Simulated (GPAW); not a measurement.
# Collinear magnetic orders of CeNiC2 with GPAW, part 2 of 2

A self-consistent run ends on one state, which hangs on the start. Several orders of CeNiC2 are started in GPAW and their energies compared.

GPAW 26.7.0; PBE with U = 6 eV on Ce f; plane waves with GPAW's PAW setups, scalar-relativistic.

So far. Step 2 (Order 1, typed as ferro ++): After 19 cycles the largest moment stands at 0.933 μB.

### Step 3. Run 2 (antiferro q=(1/2,0,0) +-+-)

Another pattern of signs weighs the neighbour shells otherwise.

The cell is doubled to 8 atoms to hold this order. Its mesh is chosen so that both cells sample the same points.

order2.py reads:

```python
import json
import numpy as np
from ase import Atoms
from ase.parallel import paropen, parprint
from gpaw import GPAW

atoms = Atoms(['Ce', 'Ce', 'Ni', 'Ni', 'C', 'C', 'C', 'C'],
    cell=[[7.72613602, 0.0, 0.0],
         [0.0, 2.25448357, 3.02943323],
         [0.0, -2.25448357, 3.02943323]],
    scaled_positions=[[0.0, 0.99335559, 0.99335559],
         [0.5, 0.99335559, 0.99335559],
         [0.25, 0.59890252, 0.59890252],
         [0.75, 0.59890252, 0.59890252],
         [0.25, 0.44231236, 0.13702953],
         [0.75, 0.44231236, 0.13702953],
         [0.25, 0.13702953, 0.44231236],
         [0.75, 0.13702953, 0.44231236]],
    pbc=True,
    magmoms=[1.0, -1.0, 1.0, -1.0, 0.0, 0.0, 0.0, 0.0])
atoms.calc = GPAW(mode={'name': 'pw', 'ecut': 700},
    xc='PBE',
    kpts={'size': (6, 12, 12), 'gamma': True},
    occupations={'name': 'fermi-dirac', 'width': 0.05},
    convergence={'density': 1e-05, 'energy': 1e-05},
    maxiter=200,
    setups={'Ce': ':f,6.0'},
    symmetry={'tolerance': 1e-4},
    txt='order2.txt')
e = atoms.get_potential_energy(force_consistent=True)
res = {'free_energy': e, 'energy_sigma0': atoms.get_potential_energy(), 'fermi_energy': atoms.calc.get_fermi_level()}
res['moments'] = atoms.get_magnetic_moments().tolist()
res['total'] = atoms.get_magnetic_moment()
parprint('site moments (muB):', np.round(res['moments'], 3))
parprint(f"total moment: {res['total']:.3f} muB")
parprint(f'free energy: {e:.6f} eV')
atoms.calc.write('order2.gpw')
with paropen('results.json', 'w') as f:
    json.dump(res, f)
```

On the command line:

```bash
$ OMP_NUM_THREADS=1 mpirun -n 4 gpaw python order2.py > order2.log
```

Numbers of over 12 decimals in the logs are rounded to 6 here.

Output:

```text
site moments (muB): [ 0.938 -0.938  0.    -0.     0.    -0.     0.    -0.   ]
total moment: 0.000 muB
free energy: -62.794204 eV

--- order2.txt ---
Input parameters:
  mode=PW(ecut=700),
  convergence={'density': 1e-05, 'energy': 1e-05},
  kpts=MonkhorstPack(size=(6, 12, 12), gamma=True),
  maxiter=200,
  occupations=Occupations(name='fermi-dirac', width=0.05),
  setups={'Ce': ':f,6.0'},
  symmetry=Symmetry(tolerance=0.0001),
  xc=XC(name='PBE')

Diagonalizing LCAO Hamiltonian
Converting LCAO to pw mode

       Ce        Ce

            Ni        Ni

            CC       CC

Atoms  # Å, Bohr magnetons
|   | symbol |        x |         y |        z |    initial magnetic moments |
|---|--------|----------|-----------|----------|-----------------------------|
| 0 |     Ce | 0.000000 |  0.000000 | 6.018609 | ( 0.0000,  0.0000,  1.0000) |
| 1 |     Ce | 3.863068 |  0.000000 | 6.018609 | ( 0.0000,  0.0000, -1.0000) |
| 2 |     Ni | 1.931534 |  0.000000 | 3.628670 | ( 0.0000,  0.0000,  1.0000) |
| 3 |     Ni | 5.794602 |  0.000000 | 3.628670 | ( 0.0000,  0.0000, -1.0000) |
| 4 |      C | 1.931534 |  0.688255 | 1.755078 | ( 0.0000,  0.0000,  0.0000) |
| 5 |      C | 5.794602 |  0.688255 | 1.755078 | ( 0.0000,  0.0000,  0.0000) |
| 6 |      C | 1.931534 | -0.688255 | 1.755078 | ( 0.0000,  0.0000,  0.0000) |
| 7 |      C | 5.794602 | -0.688255 | 1.755078 | ( 0.0000,  0.0000,  0.0000) |

Unit cell  # Å
| periodic |        x |         y |        z |  lengths |    angles |
|----------|----------|-----------|----------|----------|-----------|
|      yes | 7.726136 |  0.000000 | 0.000000 | 7.726136 | 73.312743 |
|      yes | 0.000000 |  2.254484 | 3.029433 | 3.776263 | 90.000000 |
|      yes | 0.000000 | -2.254484 | 3.029433 | 3.776263 | 90.000000 |

Number of symmetries: 2

BZ-sampling:
  Number of BZ points: 864
  Number of IBZ points: 242

  Monkhorst-Pack size: [6, 12, 12]
  Monkhorst-Pack shift: [0.083333, 0.041667, 0.041667]

Plane wave coefficients: 4484
Cutoff: 700.0 eV

Spin-components: 2 (collinear spins)
Bands:           48
Projectors:      48
Spin-degeneracy: 1
Datatype:        complex128

Parallelization:
  kpt:    4
  domain: 1
  band:   1

Density:
  Valence electrons: 72.0
  Components: 2
  Grid points: [48 24 24]
  Charge: 0.0  # |e|

Potential:
  Grid points: [48 24 24]

[... setups left out ...]
Reference energy: -569055.154686  # eV

eigensolver:
  PPCG
  Converge bands: occupied
  niter=2

density mixing:
  MSR1-Mixer
  Pratt-step length: 0.05
  Maximum mixing coefficient: 0.75
  Old densities: 10
  SVD Regularization: 0.005
  Good broyden scale: 1.0
  Trust region scale: 1.0
  Backstep threshold: 4.0
  History deletion threshold: 6.0
  Fourier metric: weight=20.0, sigma=0.015

occupation numbers:
  Fermi-Dirac:
    width: 0.0500  # eV

poisson solver:
  ecut: 5600.0  # eV

xc functional:
  name: PBE with 2 nearest neighbor stencil

convergence criteria:
- Maximum integral of absolute [dens]ity change: 1e-05 electrons / valence electron
- Maximum [total energy] change in last 3 cyles: 1e-05 eV / valence electron
- Maximum integral of absolute [eigenst]ate change: 4e-08 eV^2 / valence electron
maximum number of iterations: 200

SCF iterations
|iter     |      energy | eigst |  dens |  magmom |
|---------|-------------|-------|-------|---------|
|iter:   1|       0s |  -61.972015 | +0.83 |       |  +0.0000|
|iter:   2|      37s |  -61.587825 | -0.45 | -0.99 |  -0.0000|
|iter:   3|      73s |  -67.097727 | +0.63 | -1.02 |  +0.0000|
|iter:   4|     109s |  -68.197556 | +0.58 | -1.00 |  +0.0000|
|iter:   5|     145s |  -63.014760 | +0.39 | -0.55 |  +0.0000|
|iter:   6|     182s |  -62.053451 | -0.64 | -1.13 |  +0.0000|
|iter:   7|     218s |  -61.613150 | -0.18 | -1.16 |  +0.0000|
|iter:   8|     254s |  -60.677073 | -0.65 | -1.00 |  +0.0000|
|iter:   9|     290s |  -61.662158 | -1.17 | -1.69 |  -0.0000|
|iter:  10|     327s |  -62.280539 | -1.23 | -1.48 |  -0.0000|
[... 11 iterations left out ...]
|iter:  22|     760s |  -62.779131c| -4.79 | -4.14 |  +0.0000|
|iter:  23|     796s |  -62.779135c| -5.12 | -4.48 |  +0.0000|
|iter:  24|     833s |  -62.779137c| -5.46 | -4.70 |  +0.0000|
|iter:  25|     869s |  -62.779139c| -5.79 | -4.63 |  +0.0000|
|iter:  26|     906s |  -62.779140c| -6.11 | -4.83 |  +0.0000|
|iter:  27|     942s |  -62.779140c| -6.34 | -4.95 |  +0.0000|
|iter:  28|     978s |  -62.779141c| -6.63 | -5.04c|  +0.0000|
|iter:  29|    1015s |  -62.779141c| -6.91 | -5.16c|  +0.0000|
|iter:  30|    1051s |  -62.779140c| -7.28 | -5.48c|  +0.0000|
|iter:  31|    1084s |  -62.779141c| -7.50c| -5.62c|  +0.0000|

Converged in 31 steps
Energy contributions relative to reference atoms: (reference = -569055.154686)

Energy contributions:
  Kinetic:          67.456648
  Coulomb:         -58.936233
  Zero:             -0.338644
  External:          0.000000
  Xc:              -70.945848
  Entropy:          -0.030128
  Spinorbit:         0.000000
  ----------------------------
  Free energy:     -62.794204
  Extrapolated:    -62.779141

dipole moment: (-49.184948, -0.000000, 67.190993)  # |e|*Ang

Total magnetic moment: (0.000000, 0.000000, 0.000001)

Local magnetic moments
|        x |        y |         z |
|----------|----------|-----------|
| 0.000000 | 0.000000 |  0.937949 |  # Ce   0
| 0.000000 | 0.000000 | -0.937948 |  # Ce   1
| 0.000000 | 0.000000 |  0.000003 |  # Ni   2
| 0.000000 | 0.000000 | -0.000003 |  # Ni   3
| 0.000000 | 0.000000 |  0.000000 |  # C    4
| 0.000000 | 0.000000 | -0.000000 |  # C    5
| 0.000000 | 0.000000 |  0.000000 |  # C    6
| 0.000000 | 0.000000 | -0.000000 |  # C    7

Fermi level: 11.244
Eigenvalues  # (at kpt = [0.000, -0.000, -0.000])
| band index |      eig [eV] | occ [0-1] |      eig [eV] | occ [0-1] |
|------------|---------------|-----------|---------------|-----------|
|          0 |       -53.257 |     1.000 |       -53.257 |     1.000 |
|        ... |               |           |               |           |
|         28 |         8.658 |     1.000 |         8.658 |     1.000 |
|         29 |         8.934 |     1.000 |         8.934 |     1.000 |
|         30 |         9.310 |     1.000 |         9.310 |     1.000 |
|         31 |         9.409 |     1.000 |         9.409 |     1.000 |
|         32 |         9.445 |     1.000 |         9.445 |     1.000 |
|         33 |        10.152 |     1.000 |        10.152 |     1.000 |
|         34 |        10.497 |     1.000 |        10.497 |     1.000 |
|         35 |        10.555 |     1.000 |        10.555 |     1.000 |
|         36 |        11.392 |     0.049 |        11.392 |     0.049 |
|         37 |        11.512 |     0.005 |        11.512 |     0.005 |
|         38 |        11.775 |     0.000 |        11.775 |     0.000 |
|         39 |        12.405 |     0.000 |        12.405 |     0.000 |
|         40 |        13.048 |     0.000 |        13.048 |     0.000 |
|         41 |        14.393 |     0.000 |        14.393 |     0.000 |
|         42 |        14.697 |     0.000 |        14.690 |     0.000 |
|         43 |        14.709 |     0.000 |        14.697 |     0.000 |
|        ... |               |           |               |           |
|         47 |        15.133 |     0.000 |        15.131 |     0.000 |

No gap
No difference between direct/indirect transitions
```

Run time: 19 min. Hardware: 4 MPI ranks of Arm Neoverse V2, shared host; peak memory 3.1 GiB.

Spin moment in the augmentation sphere by atom:

```
atom  spin moment in the augmentation sphere (μB)
 Ce1                                        0.938
 Ce2                                       -0.938
 Ni3                                        0.000
 Ni4                                        0.000
  C5                                        0.000
  C6                                        0.000
  C7                                        0.000
  C8                                        0.000
```

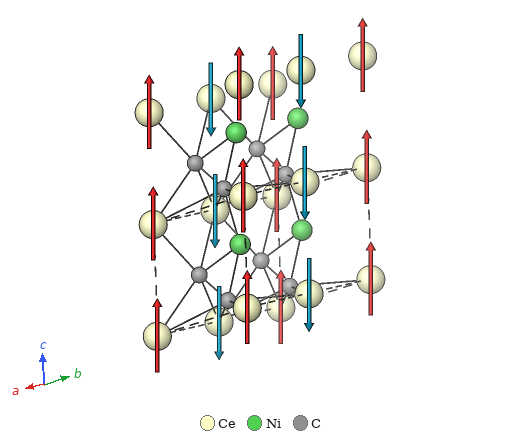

Spin moment in the augmentation sphere as arrows, the longest 0.938 μB. Up and down stand for the sign. Arrows give size and sign along the axis of quantisation, drawn up and down the page. The two directions have two colours. Bonds to atoms that aren't drawn are left out. 1×1×2 cells are drawn. Some periodic images of atoms are drawn too.

This step gave:

```
magnetization : 0 μB
final state   : antiferromagnetic
```

The moments seeded on 2 Ni atoms fell under 0.15 μB.

It lies 2.90 meV a seeded atom under the first start, and its largest moment is 0.938 μB against 0.933 μB.

### Step 4. Order 3, typed as no spin polarisation

A run without seeds gives the energy of the state without moments.

nospin.py reads:

```python
import json
import numpy as np
from ase import Atoms
from ase.parallel import paropen, parprint
from gpaw import GPAW

atoms = Atoms(['Ce', 'Ni', 'C', 'C'],
    cell=[[3.86306801, 0.0, 0.0],
         [0.0, 2.25448357, 3.02943323],
         [0.0, -2.25448357, 3.02943323]],
    scaled_positions=[[0.0, 0.99335559, 0.99335559],
         [0.5, 0.59890252, 0.59890252],
         [0.5, 0.44231236, 0.13702953],
         [0.5, 0.13702953, 0.44231236]],
    pbc=True)
atoms.calc = GPAW(mode={'name': 'pw', 'ecut': 700},
    xc='PBE',
    kpts={'size': (12, 12, 12), 'gamma': True},
    occupations={'name': 'fermi-dirac', 'width': 0.05},
    convergence={'density': 1e-05, 'energy': 1e-05},
    maxiter=200,
    setups={'Ce': ':f,6.0'},
    symmetry={'tolerance': 1e-4},
    txt='nospin.txt')
e = atoms.get_potential_energy(force_consistent=True)
res = {'free_energy': e, 'energy_sigma0': atoms.get_potential_energy(), 'fermi_energy': atoms.calc.get_fermi_level()}
parprint(f'free energy: {e:.6f} eV')
atoms.calc.write('nospin.gpw')
with paropen('results.json', 'w') as f:
    json.dump(res, f)
```

On the command line:

```bash
$ OMP_NUM_THREADS=1 mpirun -n 4 gpaw python nospin.py > nospin.log
```

Output:

```text
free energy: -30.318651 eV

--- nospin.txt ---
Input parameters:
  mode=PW(ecut=700),
  convergence={'density': 1e-05, 'energy': 1e-05},
  kpts=MonkhorstPack(size=(12, 12, 12), gamma=True),
  maxiter=200,
  occupations=Occupations(name='fermi-dirac', width=0.05),
  setups={'Ce': ':f,6.0'},
  symmetry=Symmetry(tolerance=0.0001),
  xc=XC(name='PBE')

Diagonalizing LCAO Hamiltonian
Converting LCAO to pw mode

        Ce

[...]
|          0 |       -53.185 |     2.000 |
|        ... |               |           |
|         10 |         6.221 |     2.000 |
|         11 |         7.412 |     2.000 |
|         12 |         7.908 |     2.000 |
|         13 |         8.612 |     2.000 |
[...]
|         22 |        12.976 |     0.000 |
|         23 |        13.027 |     0.000 |
|         24 |        13.116 |     0.000 |
|         25 |        13.535 |     0.000 |

No gap
No difference between direct/indirect transitions

[key lines of the parts left out:]
Free energy:     -30.318651
Converged in 19 steps
dipole moment: (-25.195766, -0.000000, 34.498699)  # |e|*Ang
Fermi level: 11.340
```

Wall time 1.8 min (4 MPI ranks); peak memory 1.2 GiB; 7.4 min of CPU time.

Read from the output:

```
final state : non-magnetic (no spin polarisation)
```

It lies 536 meV a seeded atom over the first start.

### Step 5. The states side by side

These are free energies at a smearing of 0.05 eV, so its entropy term is in the differences. They are divided by the number of seeded atoms, so that cells of unlike size compare. Wavevectors q in the names are fractions of the reciprocal vectors of the first run's cell.

Orders:

```
                     start        final state  typed order kept  energy over the lowest (meV a seeded atom)  largest site moment (μB)  net moment (μB a primitive cell)  mesh matched  CPU time (s)
                  ferro ++      ferromagnetic                no                                       2.904                    0.9332                              1.01           yes         888.2
antiferro q=(1/2,0,0) +-+-  antiferromagnetic                no                                           0                    0.9379                                 0           yes          4573
      no spin polarisation       non-magnetic                 -                                       539.2                         0                                 0           yes         441.5
```

### Step 6. What came out

| Quantity | Value |
| --- | --- |
| lowest state found | antiferromagnetic (typed antiferro q=(1/2,0,0) +-+-) |
| largest site moment | 0.938 μB |
| next state | ferromagnetic, 2.90 meV a seeded atom higher |
| run without spin seeds, over the lowest | 539 meV a seeded atom |

The lowest state found is antiferromagnetic, reached from the start antiferro q=(1/2,0,0) +-+-, with moments up to 0.938 μB. The two lowest states lie so close that the mesh, the functional or spin–orbit coupling could swap them. The divisor counts seeded atoms that end without a moment (2 of 4 in the lowest run); counted by the atoms that keep one, the energies are 2 times larger. Under a U a spinless open shell is left with part-filled orbitals, which the U penalises, so its energy is no clean measure of what the moments gain. Only 3 starts are shown; other collinear patterns, canted and longer-period orders are not. Open f shells have many stationary orbital fillings, so the state need not be the lowest, and spin-only moments miss the orbital part.

[Logs and program files are shortened in this print: banners, set-up blocks, solver, clock and traceback lines can be left out without a mark of their own.]

[Logs are printed without paths, hosts, clocks, repeated set-up lines and the standing remarks that a program may print on its own settings, such as how far it seeks lower states.]

[Hosts, paths, dates, database ids (printed as entryN), source tags and the programs' standing remarks are cut or masked in the printed files.]

[Where a cell is said to come from a database of computed structures, the database is the Materials Project.]
